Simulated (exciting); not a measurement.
# ZnS (Wurtzite-2H): the S L₂,₃ edge from the Bethe–Salpeter equation, part 3 of 3

Wanted: the near-edge spectrum and the bound core excitons at the S L₂,₃ edge of ZnS (Wurtzite-2H).

exciting sodium; X-ray absorption, core-level Bethe-Salpeter equation, exchange and statically screened direct term, Tamm-Dancoff, all-electron LAPW+lo LDA.

So far. Step 5 (Independent particles): Maxima (height): 5.0 eV (0.39), 6.2 eV (0.37), 8.4 eV (0.45), 12.1 eV (0.80) and 15.9 eV (0.96); 1 lower ones aren't listed. The spectrum differs from the singlet run by 32 % r.m.s. Moving the earlier curve by +2.1 eV leaves 17 %. The highest maximum lies at 15.9 eV (0.96), against 9.9 eV (1.00). Step 6 (Exchange alone): Maxima (height): 5.0 eV (0.37), 6.2 eV (0.35), 8.4 eV (0.42), 12.1 eV (0.76) and 16.0 eV (0.94); 1 lower ones aren't listed.

The database entry behind the starting cell differs from later determinations by our own check (about 0.4 % short), so it need not match the best structure at ambient conditions.

### 8. Local-field cutoff

Changed against the first singlet run: cutoff of the screened term (bohr⁻¹) from 3 to 1.5 and cutoff of the exchange term (bohr⁻¹) from 2.5 to 1.5.

File input.xml:

```
<input>
  <title>ZnS</title>
  <structure speciespath="." autormt="false" epslat="1.0e-5">
    <crystal>
      <basevect>7.2017462596 0.0000000000 0.0000000000</basevect>
      <basevect>-3.6008731298 6.2368952124 0.0000000000</basevect>
      <basevect>0.0000000000 0.0000000000 11.7805526588</basevect>
    </crystal>
    <species speciesfile="Zn.xml" rmt="2.240">
      <atom coord="0.6666666667 0.3333333333 0.5000000000"/>
      <atom coord="0.3333333333 0.6666666667 0.0000000000"/>
    </species>
    <species speciesfile="S.xml" rmt="2.002">
      <atom coord="0.6666666667 0.3333333333 0.8850000000"/>
      <atom coord="0.3333333333 0.6666666667 0.3850000000"/>
    </species>
  </structure>
  <groundstate do="skip" xctype="LDA_PW" ngridk="5 5 2" rgkmax="7" gmaxvr="14" nempty="8" swidth="0.001" maxscl="100" epsengy="1e-5"/>
  <xs xstype="BSE" ngridk="4 4 2" ngridq="4 4 2" vkloff="0.097 0.273 0.493" rgkmax="7" nempty="32" gqmax="1.5" lmaxapwwf="5" lmaxemat="3" broad="0.01654" tevout="true">
    <energywindow intv="5.107 6.770" points="452"/>
    <screening screentype="full" nempty="55"/>
    <BSE xas="true" xasspecies="2" xasatom="1" xasedge="L23" bsetype="singlet" nstlxas="1 28"/>
    <qpointset>
      <qpoint>0 0 0</qpoint>
    </qpointset>
    <plan>
      <doonly task="xsgeneigvec"/>
      <doonly task="screen"/>
      <doonly task="scrcoulint"/>
      <doonly task="exccoulint"/>
    </plan>
  </xs>
</input>
```

File input.xml for the last start (plan only):

```
  <plan>
    <doonly task="bse"/>
  </plan>
```

Launch:

```bash
$ OMP_NUM_THREADS=1 mpirun -n 2 exciting
$ OMP_NUM_THREADS=2 exciting
```

Numbers of over 12 decimals in the logs are rounded to 6 here.

Log:

```text
| EXCITING SODIUM started for task xsgeneigvec ( 301)                          =
One-shot GS runs for BSE calculations
One-shot GS runs for k+qmt/2 grids
Info(xsgeneigvec): Generating eigenvectors for Q-point      1
Info(xsgeneigvec): Generation of eigenvectors finished
| EXCITING SODIUM started for task screen ( 430)                               =
Info(screenlauncher): Calculating screening for unshifted q-grid.
Info(screenlauncher): Number of q points:       8
Info(screenlauncher): lowest (partially)  unoccupied state:     25
[...]
Info(setup_bse_block): Setting up RR part of hamiltonian
Info(setup_bse_block): Singlet spin state
Info(bse): Diagonalizing RR Hamiltonian (TDA)
Info(bse): Invoking Lapack routine ZHEEVR
      5376 eigen solutions found in the interval:
         i1=       1 i2=    5376
Info(bse): Writing excition energies and oscillator strengths to text file.
Info(makespectrum_dist): Making spectrum using formula for coupling with time reversed AR basis.
Info(makespectrum_dist): Using formalism for vanishing momentum transfer.
Info(writederived): Writing quantities derived from the macroscopic dielectric function.
Info(bselauncher): Spectrum finished for iqmt=  1
Info(bselauncher): All done for BSE type singlet
```

Run time: 11 min. Hardware: 2 MPI ranks of Arm Neoverse N1, shared host.

Wall time by task: xsgeneigvec 16 s, screen 42 s, scrcoulint 66 s, exccoulint 5.9 min, bse 3.3 min.

These settings are cheaper. The spectrum differs from the singlet run by 11 % r.m.s. The first bright state moves from 0.12 to 0.38 eV. The kernels miss the short-range part of the Coulomb interaction, its components above their cutoff.

```csv
E (eV),first run,this run
-3.0,0.02,0.02
-2.0,0.04,0.04
-1.0,0.07,0.07
0.0,0.32,0.22
1.0,0.41,0.48
2.0,0.39,0.53
3.0,0.50,0.63
4.0,0.48,0.58
5.0,0.45,0.51
6.0,0.46,0.51
7.0,0.60,0.66
8.0,0.61,0.63
9.0,0.61,0.63
10.0,0.99,0.94
11.0,0.92,0.87
12.0,0.77,0.69
13.0,0.76,0.69
14.0,0.82,0.75
15.0,0.86,0.79
16.0,0.72,0.66
17.0,0.64,0.59
18.0,0.64,0.60
```

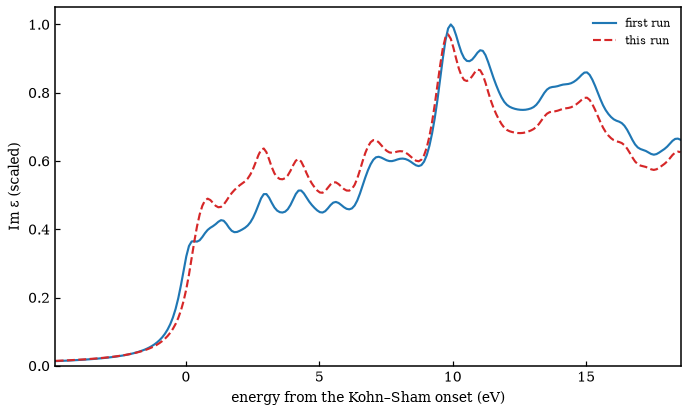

This run beside the first singlet run.

### 9. Coarser mesh

Changed against the first singlet run: k mesh from 4×4×2 to 3×3×1.

input.xml: that of step 8 with these lines changed.

```diff
@@ -18,3 +18,3 @@
   <groundstate do="skip" xctype="LDA_PW" ngridk="5 5 2" rgkmax="7" gmaxvr="14" nempty="8" swidth="0.001" maxscl="100" epsengy="1e-5"/>
-  <xs xstype="BSE" ngridk="4 4 2" ngridq="4 4 2" vkloff="0.097 0.273 0.493" rgkmax="7" nempty="32" gqmax="1.5" lmaxapwwf="5" lmaxemat="3" broad="0.01654" tevout="true">
+  <xs xstype="BSE" ngridk="3 3 1" ngridq="3 3 1" vkloff="0.097 0.273 0.493" rgkmax="7" nempty="32" gqmax="3" lmaxapwwf="5" lmaxemat="3" broad="0.01654" tevout="true">
     <energywindow intv="5.107 6.770" points="452"/>
@@ -27,5 +27,7 @@
       <doonly task="xsgeneigvec"/>
+      <doonly task="writepmatxs"/>
+      <doonly task="scrgeneigvec"/>
+      <doonly task="scrwritepmat"/>
       <doonly task="screen"/>
       <doonly task="scrcoulint"/>
-      <doonly task="exccoulint"/>
     </plan>
```

File input.xml for the exchange start (cutoff and plan only):

```
  gqmax="2.5"
  <plan>
    <doonly task="exccoulint"/>
  </plan>
```

File input.xml for the last start (plan only):

```
  <plan>
    <doonly task="bse"/>
  </plan>
```

Launch:

```bash
$ OMP_NUM_THREADS=1 mpirun -n 2 exciting
$ OMP_NUM_THREADS=1 mpirun -n 2 exciting
$ OMP_NUM_THREADS=2 exciting
```

Log:

```text
| EXCITING SODIUM started for task xsgeneigvec ( 301)                          =
One-shot GS runs for BSE calculations
One-shot GS runs for k+qmt/2 grids
Info(xsgeneigvec): Generating eigenvectors for Q-point      1
Info(xsgeneigvec): Generation of eigenvectors finished
| EXCITING SODIUM started for task writepmatxs ( 320)                          =
Info(writepmatxs): Momentum matrix elements finished
| EXCITING SODIUM started for task scrgeneigvec ( 401)                         =
One-shot GS runs for BSE calculations
One-shot GS runs for k+qmt/2 grids
[...]
Info(setup_bse_block): Setting up RR part of hamiltonian
Info(setup_bse_block): Singlet spin state
Info(bse): Diagonalizing RR Hamiltonian (TDA)
Info(bse): Invoking Lapack routine ZHEEVR
      1512 eigen solutions found in the interval:
         i1=       1 i2=    1512
Info(bse): Writing excition energies and oscillator strengths to text file.
Info(makespectrum_dist): Making spectrum using formula for coupling with time reversed AR basis.
Info(makespectrum_dist): Using formalism for vanishing momentum transfer.
Info(writederived): Writing quantities derived from the macroscopic dielectric function.
Info(bselauncher): Spectrum finished for iqmt=  1
Info(bselauncher): All done for BSE type singlet
```

Elapsed: 9.1 min, on 2 MPI ranks.

Wall time by task: xsgeneigvec 5.4 s, writepmatxs 6.3 s, scrgeneigvec 4 s, scrwritepmat 3.9 s, screen 41 s, scrcoulint 41 s, exccoulint 7.2 min, bse 7 s.

These settings are cheaper. Against the singlet run the r.m.s. difference is 16 %. The highest maximum lies at 14.5 eV (1.05), against 9.9 eV (1.00). The first bright state moves from 0.12 to 0.18 eV. The lowest bare transition of this run lies at 1.47 eV, against 1.20. A coarse mesh samples few band energies, and it inflates the long-range part of the attraction.

```csv
E (eV),first run,this run
-3.0,0.02,0.02
-2.0,0.04,0.04
-1.0,0.07,0.08
0.0,0.32,0.33
1.0,0.41,0.45
2.0,0.39,0.43
3.0,0.50,0.39
4.0,0.48,0.48
5.0,0.45,0.44
6.0,0.46,0.47
7.0,0.60,0.38
8.0,0.61,0.80
9.0,0.61,0.73
10.0,0.99,0.82
11.0,0.92,0.79
12.0,0.77,0.87
13.0,0.76,0.83
14.0,0.82,0.86
15.0,0.86,0.92
16.0,0.72,0.83
17.0,0.64,0.66
18.0,0.64,0.67
```

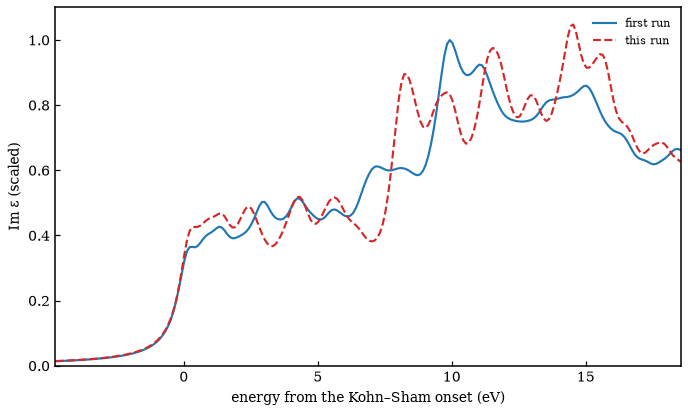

This run beside the first singlet run.

### 10. From independent particles to the full kernel

```csv
level,curve passes 0.15 (eV),highest maximum (eV),its height
IP,1.3,15.9,0.96
RPA,1.3,16.0,0.94
singlet,-0.4,9.9,1.00
```

```csv
E (eV),IP,RPA,singlet
-3.0,0.01,0.01,0.02
-2.0,0.02,0.01,0.04
-1.0,0.02,0.02,0.07
0.0,0.04,0.03,0.32
1.0,0.10,0.10,0.41
2.0,0.24,0.22,0.39
3.0,0.27,0.25,0.50
4.0,0.34,0.32,0.48
5.0,0.39,0.37,0.45
6.0,0.36,0.34,0.46
7.0,0.34,0.32,0.60
8.0,0.43,0.41,0.61
9.0,0.42,0.40,0.61
10.0,0.48,0.44,0.99
11.0,0.74,0.69,0.92
12.0,0.79,0.76,0.77
13.0,0.74,0.72,0.76
14.0,0.75,0.73,0.82
15.0,0.82,0.80,0.86
16.0,0.95,0.94,0.72
17.0,0.92,0.93,0.64
18.0,0.81,0.83,0.64
```

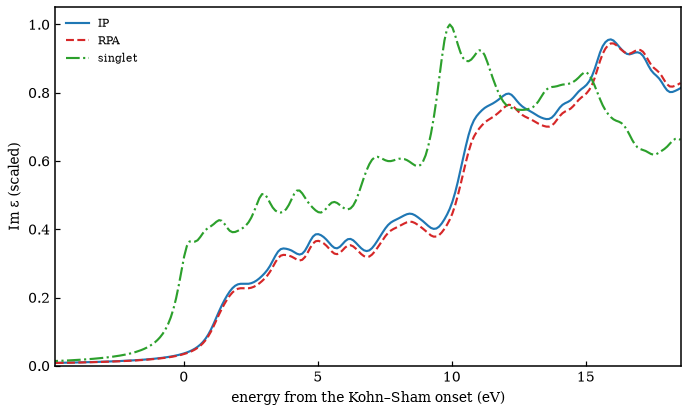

The spectrum at each level.

### 11. Results

```
absorber and edge   : S L₂,₃, atom 3
surroundings        : 3 Zn at 2.31 Å and 1 Zn at 2.40 Å (distorted tetrahedral, site symmetry 3m)
first bright state  : 0.12 eV from the Kohn–Sham onset, on this mesh
highest maximum     : 9.9 eV
cost of the BSE run : 37 min on 2 MPI ranks of Arm Neoverse N1, shared host; the last task ran on as many threads
```

Is a core exciton bound? Undecided on this mesh: the first bright state (over 5 % of the brightest) lies at 0.12 eV from the Kohn–Sham onset and at -1.08 eV from the lowest bare transition of its own mesh. Changing the half width (eV) from 0.45 to 1.35 alters the spectrum by 12 % r.m.s. Exchange alone changes the independent-particle spectrum by 4 % r.m.s. With 32 k points the binding energies are rough, and fine structure above the first lines is partly noise of the mesh. Exchange and the short-range direct term aren't converged in the kernel cutoff. The zero comes from the unshifted 5×5×2 ground-state mesh; it is exact only where the band minimum lies on that mesh. The conduction states carry no spin here, so the exchange coupling to the spinor core hole is only partly held. The Kohn–Sham onset, 151 eV, is no photon energy (tabulated edge of the element: 162.5 eV): the scale needs a rigid shift. No quasiparticle correction widens the gap or stretches the bands. Vibrations and energy-dependent lifetimes are left out. The structure is a published determination, not relaxed.

[Banner, clock and machine lines of the logs are left out without a mark of their own.]

[Logs are printed without paths, hosts, clocks, repeated set-up lines and the standing remarks that a program may print on its own settings, such as how far it seeks lower states.]

[Hosts, paths, dates, database ids (printed as entryN), source tags and the programs' standing remarks are cut or masked in the printed files.]
